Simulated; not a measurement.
# KF: infrared lines

Carobbiite (KF) in the cubic space group Fm3̄m, a = 5.158 Å. The modes were computed with LDA by linear response (a plane-wave cutoff of 1143 eV and 8 × 8 × 8 k-points). Each line is drawn with a width of 6 cm⁻¹, chosen for the plot; the lines are those of transverse modes, and the longitudinal ones of polar modes lie higher.

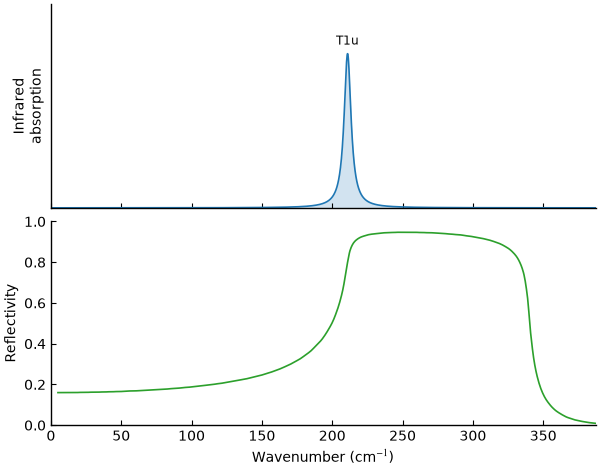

With two atoms in the primitive cell there are 3 optical modes. The two transverse ones lie at 210.9 cm⁻¹; the longitudinal one is lifted by its electric field. The crystal has a centre of inversion, so no mode shows in both spectra. The vibrations raise the dielectric constant from 2.10 (electrons alone) to 5.43. By the Lyddane–Sachs–Teller relation the longitudinal partner of the single infrared mode then lies at 340 cm⁻¹. More than 80 % of the light is reflected from about 210 to 335 cm⁻¹: the reststrahlen band. The reflectivity treats each mode as an oscillator whose damping is assumed to be 2 % of its frequency.

The run (DFPT phonons and Raman tensors, LDA, KF, 2 atoms, k-mesh 8×8×8, cutoff 1142.9 eV) took 99 s on 2 threads of Intel Xeon Platinum 8375C at 2.90GHz (Ice Lake), shared host.
